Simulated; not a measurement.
## ZnCo3C: parallel and opposed starts

Does ZnCo3C prefer parallel or opposed moments?

Main program and level: unnamed code; PBEsol; plane-wave spin-polarised DFT, collinear, PAW, self-consistent single point; PAW set soft_1.

### 1. The starting structure

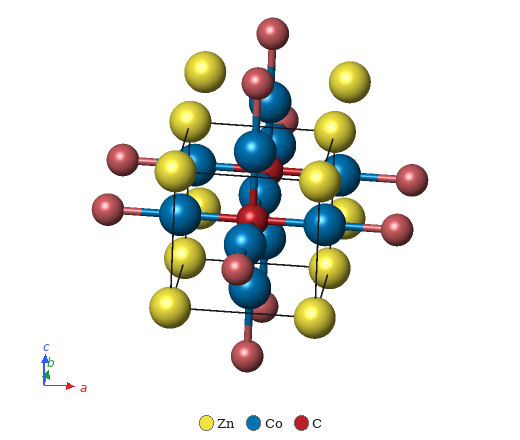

The starting structure, seen slightly off an axis (zinc yellow, cobalt blue, carbon red). 1×2×1 cells are drawn. Some periodic images of atoms are drawn too.

### 2. Order 1, typed as ferro +++

The density is converged from the given moments; the state reached depends on that start.

All moments start parallel, the simplest order.

Contents of input.yaml:

```yaml
crystal:
  lattice:
    - [3.72695436, 0.0, 0.0]
    - [0.0, 3.72695436, 0.0]
    - [0.0, 0.0, 3.72695436]
  atoms:
    - { symbol: Zn, position: [0.0, 0.0, 0.0] }
    - { symbol: Co, position: [0.0, 0.5, 0.5], spin: 2.0 }
    - { symbol: Co, position: [0.5, 0.5, 0.0], spin: 2.0 }
    - { symbol: Co, position: [0.5, 0.0, 0.5], spin: 2.0 }
    - { symbol: C, position: [0.5, 0.5, 0.5] }
magnetization:
  spin_polarized: true
kpoints:
  mp_grid: { grid: [10, 10, 10] }
hamiltonian:
  xc: pbesol
  pseudopotentials: { kind: paw, paw: { folder: soft_1 }, xc_functional: pbe }
scf:
  occupations: { method: fermi_dirac, width: 0.1 }
  lower_state_search: "off"
checkpoint:
  write: ground.run
  compress: false
  write_wavefunctions: false
  write_every: 100000
```

On the command line:

```console
$ dft run input.yaml --threads 4 --pin off --max-ram 8192MiB --backend cpu --events-out ev --progress --plain --runs-dir out
```

Numbers of over 12 decimals in the logs are rounded to 6 here.

What it wrote:

```text
Engine: dft, aarch64-unknown-linux-gnu
Pseudopotentials: kind: paw
Pseudopotential: Zn, paw, valence charge 12, recommended cutoff 420 eV (normal), soft_1/Zn.paw
Pseudopotential: Co, paw, valence charge 17, recommended cutoff 420 eV (normal), soft_1/Co.paw
Pseudopotential: C, paw, valence charge 4, recommended cutoff 420 eV (normal), soft_1/C.paw
Functional definition: PBEsol
  exchange = pbesol_x
  correlation = pbesol_c
Crystal: 5 atoms, lattice volume = 51.768 Å³
Basis set: ecut = 420 eV, 1021 PW (Γ)
Bands: 44, of which v1, the nominal top of the filled ones, is band 34 counted from 1 (33 counted from 0)
Symmetry: 48 space group operations
Space group: Pm-3m (ITA 221), of the structure as read, at distance tolerance 3.7e-5 Å
Magnetic group: BNS 221.92 (UNI 1594), of the structure as read, at distance tolerance 3.7e-5 Å
k-points: 56 of 1000
Non-local potential: Zn, projectors of the file, l = 0: 2, l = 1: 2, l = 2: 3, l = 3: 1
Non-local potential: Co, projectors of the file, l = 0: 3, l = 1: 2, l = 2: 3, l = 3: 1
Non-local potential: C, projectors of the file, l = 0: 2, l = 1: 2, l = 2: 1
PAW form: soft (Blöchl's): semilocal exchange-correlation on the pseudo side does not see the compensation charge
PAW frozen core: Zn, regenerated for the run's functional, and the local potential with it (the file was generated under x = pbe(κ = 0.804, μ = 0.219515), c = pbe(β = 0.066725))
PAW frozen core: Co, regenerated for the run's functional, and the local potential with it (the file was generated under x = pbe(κ = 0.804, μ = 0.219515), c = pbe(β = 0.066725))
PAW frozen core: C, regenerated for the run's functional, and the local potential with it (the file was generated under x = pbe(κ = 0.804, μ = 0.219515), c = pbe(β = 0.066725))
PAW one-centre angular grid: Zn, 590 points (default); XC on 64 Gauss nodes
PAW one-centre angular grid: Co, 590 points (default); XC on 64 Gauss nodes
PAW one-centre angular grid: C, 110 points (default); XC on 64 Gauss nodes
Initial density: superposition of atomic densities (chi_scale 0.1, normalization cell, long waves kept (reshape's long-wave potential 0.01 eV rms))
Starting moments: Σ|m| = 6 μB on 3 of 5 sites
Initial wavefunctions: pseudopotential atomic-orbital guess
Functional: x = pbesol(κ = 0.804, μ = 0.123457), c = pbesol(β = 0.046)
SCF iter   1: F=—  HF=-18807.907410 eV  |F-HF|=—  |Δ(HF+E_count)|=         —  Δρ=1.01e-1 (↑5.11e-2 ↓1.01e-1)  dr2=8.56e0  dr2_m=1.53e0  M=3.724 μB ∫|m|=3.970 μB  β_m=0.30  ethr=3.10e-3  ⟨swp⟩=6.4  Hψ=19066  notcnv=0
preconditioner: auto → Kerker (q_TF=auto, 2.848 Å⁻¹)  [metal: Δε(μ)=0.003 eV  Ē_g=9.437 eV  σ=0.100 eV  W_gap=0.01  n_scr=18 (ndim 8)  ℏωp=33.8 eV  f_vac=0.000  D(μ)=6.08/eV (n_scr^D=80)]
spin=Collinear: Kerker preconditioning applied to the charge; magnetization (m = ρ↑ − ρ↓) channel mixes plain (no charge-response kernel on spin).
SCF iter   2: F=—  HF=-18807.203177 eV  |F-HF|=—  |Δ(HF+E_count)|=   7.04e-1  Δρ=6.17e-2 (↑4.23e-2 ↓6.17e-2)  dr2=2.75e0  dr2_m=1.03e0  M=3.510 μB ∫|m|=3.834 μB  β_m=0.30  ethr=3.10e-3  ⟨swp⟩=2.4  Hψ=8864  notcnv=0  defer=257
SCF iter   3: F=—  HF=-18806.802059 eV  |F-HF|=—  |Δ(HF+E_count)|=   4.01e-1  Δρ=5.39e-2 (↑3.64e-2 ↓5.39e-2)  dr2=9.14e-1  dr2_m=8.96e-1  M=3.201 μB ∫|m|=3.587 μB  β_m=0.30  ethr=3.10e-3  ⟨swp⟩=2.1  Hψ=6537  notcnv=0  defer=257
SCF iter   4: F=—  HF=-18806.641924 eV  |F-HF|=—  |Δ(HF+E_count)|=   1.60e-1  Δρ=4.06e-2 (↑4.06e-2 ↓4.00e-2)  dr2=1.55e-1  dr2_m=7.34e-1  M=2.954 μB ∫|m|=3.390 μB  β_m=0.30  ethr=1.36e-3  ⟨swp⟩=2.5  Hψ=6746  notcnv=0  defer=259
SCF iter   5: F=—  HF=-18806.674960 eV  |F-HF|=—  |Δ(HF+E_count)|=   3.30e-2  Δρ=3.81e-2 (↑3.81e-2 ↓3.06e-2)  dr2=3.60e-2  dr2_m=5.47e-1  M=2.784 μB ∫|m|=3.241 μB  β_m=0.30  ethr=2.31e-4  ⟨swp⟩=2.1  Hψ=8882  notcnv=0  defer=264
SCF iter   6: F=—  HF=-18806.732023 eV  |F-HF|=—  |Δ(HF+E_count)|=   5.71e-2  Δρ=3.28e-2 (↑3.28e-2 ↓2.74e-2)  dr2=1.75e-2  dr2_m=4.27e-1  M=2.624 μB ∫|m|=3.090 μB  β_m=0.30  ethr=5.37e-5  ⟨swp⟩=2.0  Hψ=8030  notcnv=0  defer=264
SCF iter   7: F=—  HF=-18806.762148 eV  |F-HF|=—  |Δ(HF+E_count)|=   3.01e-2  Δρ=2.96e-2 (↑2.96e-2 ↓2.74e-2)  dr2=5.84e-3  dr2_m=3.84e-1  M=2.436 μB ∫|m|=2.912 μB  β_m=0.30  ethr=2.61e-5  ⟨swp⟩=1.1  Hψ=5822  notcnv=0  defer=260
SCF iter   8: F=—  HF=-18806.786598 eV  |F-HF|=—  |Δ(HF+E_count)|=   2.44e-2  Δρ=2.67e-2 (↑2.60e-2 ↓2.67e-2)  dr2=7.03e-4  dr2_m=3.30e-1  M=2.279 μB ∫|m|=2.753 μB  β_m=0.30  ethr=8.71e-6  ⟨swp⟩=2.2  Hψ=6562  notcnv=0  defer=260
SCF iter   9: F=—  HF=-18806.810656 eV  |F-HF|=—  |Δ(HF+E_count)|=   2.41e-2  Δρ=2.59e-2 (↑2.36e-2 ↓2.59e-2)  dr2=2.69e-3  dr2_m=2.90e-1  M=2.128 μB ∫|m|=2.600 μB  β_m=0.30  ethr=1.05e-6  ⟨swp⟩=2.0  Hψ=8356  notcnv=0  defer=260
SCF iter  10: F=—  HF=-18806.831228 eV  |F-HF|=—  |Δ(HF+E_count)|=   2.06e-2  Δρ=2.41e-2 (↑2.36e-2 ↓2.41e-2)  dr2=1.36e-3  dr2_m=2.70e-1  M=1.968 μB ∫|m|=2.441 μB  β_m=0.30  ethr=1.05e-6  ⟨swp⟩=2.0  Hψ=7818  notcnv=0  defer=260
[...]
spin-set hold released at iteration 14 (site moments contracting): the magnetisation degrees of freedom join the quasi-Newton model from the next iteration; the mixer history was flushed
[...]
SCF iter  16: F=—  HF=-18806.937824 eV  |F-HF|=—  |Δ(HF+E_count)|=   3.37e-2  Δρ=1.51e-2 (↑2.43e-3 ↓1.51e-2)  dr2=6.28e-2  dr2_m=3.26e-2  M=1.198 μB ∫|m|=1.541 μB  β_m=0.54  ethr=1.05e-6  ⟨swp⟩=3.0  Hψ=10537  notcnv=0  defer=251
SCF iter  17: F=—  HF=-18806.936494 eV  |F-HF|=—  |Δ(HF+E_count)|=   1.33e-3  Δρ=4.50e-3 (↑4.50e-3 ↓1.33e-3)  dr2=6.91e-3  dr2_m=2.65e-3  M=1.042 μB ∫|m|=1.310 μB  β_m=0.63  ethr=1.05e-6  ⟨swp⟩=3.0  Hψ=11466  notcnv=0  defer=253
SCF iter  18: F=—  HF=-18806.936909 eV  |F-HF|=—  |Δ(HF+E_count)|=   4.16e-4  Δρ=1.37e-3 (↑1.37e-3 ↓5.91e-4)  dr2=6.97e-4  dr2_m=2.73e-4  M=0.955 μB ∫|m|=1.184 μB  β_m=0.77  ethr=1.05e-6  ⟨swp⟩=2.1  Hψ=8301  notcnv=0  defer=263
SCF iter  19: F=—  HF=-18806.937074 eV  |F-HF|=—  |Δ(HF+E_count)|=   1.65e-4  Δρ=5.40e-4 (↑4.73e-4 ↓5.40e-4)  dr2=1.36e-4  dr2_m=5.35e-5  M=0.925 μB ∫|m|=1.140 μB  β_m=0.71  ethr=1.04e-6  ⟨swp⟩=2.0  Hψ=6355  notcnv=0  defer=263
SCF iter  20: F=—  HF=-18806.937047 eV  |F-HF|=—  |Δ(HF+E_count)|=   2.68e-5  Δρ=3.41e-4 (↑1.78e-4 ↓3.41e-4)  dr2=2.70e-5  dr2_m=2.05e-5  M=0.914 μB ∫|m|=1.125 μB  β_m=0.85  ethr=2.03e-7  ⟨swp⟩=2.0  Hψ=6853  notcnv=0  defer=263
SCF iter  21: F=—  HF=-18806.937083 eV  |F-HF|=—  |Δ(HF+E_count)|=   3.63e-5  Δρ=1.98e-4 (↑6.45e-5 ↓1.98e-4)  dr2=1.61e-5  dr2_m=3.70e-6  M=0.904 μB ∫|m|=1.111 μB  β_m=0.89  ethr=4.03e-8  ⟨swp⟩=2.0  Hψ=7018  notcnv=0  defer=263
SCF iter  22: F=—  HF=-18806.937085 eV  |F-HF|=—  |Δ(HF+E_count)|=   2.18e-6  Δρ=5.62e-5 (↑5.62e-5 ↓4.41e-5)  dr2=2.52e-6  dr2_m=1.78e-7  M=0.900 μB ∫|m|=1.105 μB  β_m=0.94  ethr=2.41e-8  ⟨swp⟩=2.0  Hψ=6693  notcnv=0  defer=263
SCF iter  23: F=—  HF=-18806.937086 eV  |F-HF|=—  |Δ(HF+E_count)|=   4.22e-7  Δρ=3.75e-5 (↑3.11e-5 ↓3.75e-5)  dr2=1.46e-6  dr2_m=3.42e-8  M=0.899 μB ∫|m|=1.104 μB  β_m=0.97  ethr=3.76e-9  ⟨swp⟩=1.2  Hψ=4716  notcnv=0  defer=263
SCF iter  24: F=—  HF=-18806.937086 eV  |F-HF|=—  |Δ(HF+E_count)|=   1.65e-7  Δρ=1.58e-5 (↑1.58e-5 ↓5.23e-6)  dr2=1.32e-7  dr2_m=1.64e-8  M=0.899 μB ∫|m|=1.104 μB  β_m=0.83  ethr=2.18e-9  ⟨swp⟩=2.0  Hψ=5871  notcnv=0  defer=263
SCF iter  25: F=-18806.937086 eV  HF=-18806.937086 eV  |F-HF|=3.68e-9  |Δ(HF+E_count)|=   1.59e-8  Δρ=3.15e-6 (↑3.15e-6 ↓8.75e-7)  dr2=4.61e-9  dr2_m=1.23e-9  M=0.899 μB ∫|m|=1.104 μB  ethr=1.49e-10  ⟨swp⟩=2.8  Hψ=10011  notcnv=0
SCF 1 converged in 25 iterations: F = -18806.937086 eV  dr2 = 4.61e-9
  greatest PAW one-centre occupation: 1.001 electrons in one spin orbital (limit 2), on the Co atom at site 3 (counted from 0), in its partial waves of l = 1
SCF converged after 25 iterations
Magnetization: 0.8988 μB (33.9494 up, 33.0506 down)
Absolute magnetization: 1.1042 μB (∫|ρ↑−ρ↓|, with the PAW one-centre terms)
Spin contamination: 0.0099 ħ² per cell (⟨S²⟩ above its minimum at these occupations)
Per-site moments (μB) at R_I (Å): [(-0.018049, 1.087084), (0.312104, 0.76868433675), (0.312104, 0.76868433675), (0.312104, 0.76868433675), (-0.028554, 0.76868433675)]
Free energy (F): -18806.937086 eV
Harris-Foulkes:  -18806.937086 eV  (|F-HF|=3.68e-9)
Internal energy: -18806.786133 eV  (E = F + TS)
E sigma→0 (E₀):  -18806.861609 eV
Entropy (-TS):   -0.150952 eV (-30.190 meV/atom)
Fermi energy:    16.059249 eV
--- Per-component energies (eV) ---
  E_band       = -709.090246
  E_kinetic    = 1117.991388
  E_local      = -10427.782077  (includes V_loc(G=0)·N_el)
  E_nonlocal   = 2159.370663
  E_hartree    = 4504.949186
  E_xc         = -401.485052
  E_vxc        = -467.089939  (∫ρ·V_xc dr)
  E_paw        = -6579.000331  (= ΣΔE_a)
  E_vpaw       = -2101.472180  (= ΣTr[D̂ρ^β])
  E_aug_tail   = -0.000461  (compensation charges beyond the density's cutoff)
  E_ewald      = -9182.213165
  E_core_change = 1.383715  (= ΣΔE_core)
  E_smearing   = -0.150952  (= −TS)
  E_closure    = 0.000000  (closes the sum)
  Σ components = -18806.937086   (vs F -18806.937086, Δ=0.00e0)
```

Elapsed: 9.1 s, on 4 threads of Arm Neoverse V1, shared host; peak memory 0.46 GiB.

Site moment by atom:

| atom | site moment (μB) |
| --- | --- |
| Zn1 | -0.018 |
| Co2 | 0.312 |
| Co3 | 0.312 |
| Co4 | 0.312 |
| C5 | -0.029 |

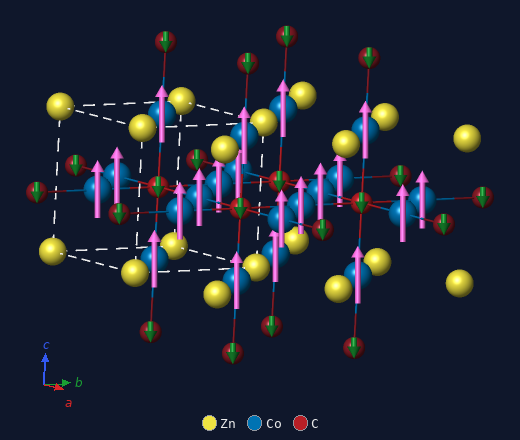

Site moment as arrows, the longest 0.312 μB. Up and down stand for the sign. Arrows give size and sign along the axis of quantisation, drawn up and down the page. Each arrow also spans its atom, so small moments look longer than they are. The two directions have two colours. 2×2×1 cells are drawn. Some periodic images of atoms are drawn too.

The run ends ferromagnetic, with moments up to 0.312 μB.

### 3. Run 2 (ferri ++−)

Opposed moments come next; the k mesh has the same density, so that energies compare.

Edit input.yaml of step 2 so:

```diff
@@ -9,3 +9,3 @@
     - { symbol: Co, position: [0.5, 0.5, 0.0], spin: 2.0 }
-    - { symbol: Co, position: [0.5, 0.0, 0.5], spin: 2.0 }
+    - { symbol: Co, position: [0.5, 0.0, 0.5], spin: -2.0 }
     - { symbol: C, position: [0.5, 0.5, 0.5] }
```

What it wrote:

```text
[...]
Crystal: 5 atoms, lattice volume = 51.768 Å³
Basis set: ecut = 420 eV, 1021 PW (Γ)
Bands: 44, of which v1, the nominal top of the filled ones, is band 34 counted from 1 (33 counted from 0)
Symmetry: 16 space group operations
[...]
k-points: 126 of 1000
[...]
Starting moments: Σ|m| = 6 μB on 3 of 5 sites
[...]
SCF iter   1: F=—  HF=-18807.839561 eV  |F-HF|=—  |Δ(HF+E_count)|=         —  Δρ=9.05e-2 (↑8.40e-2 ↓9.05e-2)  dr2=8.24e0  dr2_m=2.04e0  M=1.350 μB ∫|m|=3.783 μB  β_m=0.30  ethr=3.10e-3  ⟨swp⟩=5.5  Hψ=41908  notcnv=0  defer=55
[...]
SCF iter  32: F=-18806.937086 eV  HF=-18806.937086 eV  |F-HF|=1.55e-9  |Δ(HF+E_count)|=   3.21e-7  Δρ=1.09e-6 (↑1.05e-6 ↓1.09e-6)  dr2=1.63e-9  dr2_m=3.29e-12  M=0.899 μB ∫|m|=1.104 μB  ethr=2.20e-11  ⟨swp⟩=1.3  Hψ=32372  notcnv=0
SCF 1 converged in 32 iterations: F = -18806.937086 eV  dr2 = 1.63e-9
[...]
SCF converged after 32 iterations
an eigenvalue changed by more than its tolerance at an iteration that met the thresholds in force, so the SCF went on 2 times, its first undamped step at iteration 30: the last check found none over its tolerance
Magnetization: 0.8989 μB (33.9495 up, 33.0505 down)
Absolute magnetization: 1.1043 μB (∫|ρ↑−ρ↓|, with the PAW one-centre terms)
[...]
Per-site moments (μB) at R_I (Å): [(-0.018052, 1.087084), (0.312143, 0.76868433675), (0.312143, 0.76868433675), (0.312135, 0.76868433675), (-0.028560, 0.76868433675)]
Free energy (F): -18806.937086 eV
[...]
Internal energy: -18806.786136 eV  (E = F + TS)
E sigma→0 (E₀):  -18806.861611 eV
Entropy (-TS):   -0.150950 eV (-30.190 meV/atom)
Fermi energy:    16.059265 eV
[...]
```

The job ended after 27 s (4 threads; peak memory 0.65 GiB; 1.8 min of CPU time).

Site moment by atom:

```
atom  site moment (μB)
 Zn1            -0.018
 Co2             0.312
 Co3             0.312
 Co4             0.312
  C5            -0.029
```

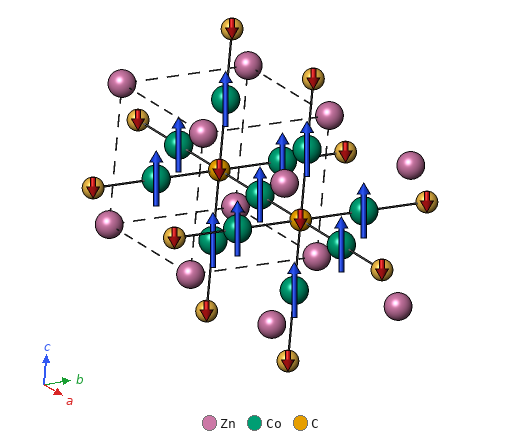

Site moment as arrows, the longest 0.312 μB. Up and down stand for the sign. Arrows give size and sign along the axis of quantisation, drawn up and down the page. Each arrow also spans its atom, so small moments look longer than they are. The two directions have two colours. 2×1×1 cells are drawn. Some periodic images of atoms are drawn too.

The run ends ferromagnetic, with moments up to 0.312 μB; some typed moments turned over.

### 4. Order 3, typed as antiferro q=(0,0,1/2) +−+−−+

Wavevectors q are in fractions of the reciprocal vectors of the first cell as typed.

The cell is doubled to 10 atoms to hold this order.

input.yaml, the sections that differ from step 3:

```yaml
crystal:
  lattice:
    - [3.72695436, 0.0, 0.0]
    - [0.0, 3.72695436, 0.0]
    - [0.0, 0.0, 7.45390872]
  atoms:
    - { symbol: Zn, position: [0.0, 0.0, 0.0] }
    - { symbol: Zn, position: [0.0, 0.0, 0.5] }
    - { symbol: Co, position: [0.0, 0.5, 0.25], spin: 2.0 }
    - { symbol: Co, position: [0.0, 0.5, 0.75], spin: -2.0 }
    - { symbol: Co, position: [0.5, 0.5, 0.0], spin: 2.0 }
    - { symbol: Co, position: [0.5, 0.5, 0.5], spin: -2.0 }
    - { symbol: Co, position: [0.5, 0.0, 0.25], spin: -2.0 }
    - { symbol: Co, position: [0.5, 0.0, 0.75], spin: 2.0 }
    - { symbol: C, position: [0.5, 0.5, 0.25] }
    - { symbol: C, position: [0.5, 0.5, 0.75] }
kpoints:
  mp_grid: { grid: [10, 10, 5] }
# magnetization, hamiltonian, scf, checkpoint: as in step 3
```

What it wrote:

```text
[...]
Crystal: 10 atoms, lattice volume = 103.536 Å³
Basis set: ecut = 420 eV, 2041 PW (Γ)
Bands: 88, of which v1, the nominal top of the filled ones, is band 67 counted from 1 (66 counted from 0)
Symmetry: 8 space group operations
[...]
k-points: 63 of 500 (time reversal used)
[...]
Starting moments: Σ|m| = 12 μB on 6 of 10 sites
[...]
Free energy (F): -37613.860004 eV
[...]
Internal energy: -37613.507841 eV  (E = F + TS)
E sigma→0 (E₀):  -37613.683922 eV
Entropy (-TS):   -0.352163 eV (-35.216 meV/atom)
Fermi energy:    16.019342 eV
[...]
[key lines of the parts left out:]
SCF converged after 30 iterations
Magnetization: 0.0000 μB (67.0000 up, 67.0000 down)
```

Wall time 55 s (4 threads); peak memory 0.91 GiB.

The site moment vanishes on all atoms.

The run ends non-magnetic by the rule used here (no moment over 0.15 μB; the largest is 0.000), 1.42 meV an atom above the first run in free energy.

[end of part 1 of 2]

[Logs and program files are shortened in this print: banners, set-up blocks, solver, clock and traceback lines can be left out without a mark of their own.]

[Logs are printed without paths, hosts, clocks, repeated set-up lines and the standing remarks that a program may print on its own settings, such as how far it seeks lower states.]

[Hosts, paths, dates, database ids (printed as entryN), source tags and the programs' standing remarks are cut or masked in the printed files.]

[Where a cell is said to come from a database of computed structures, the database is the Materials Project.]
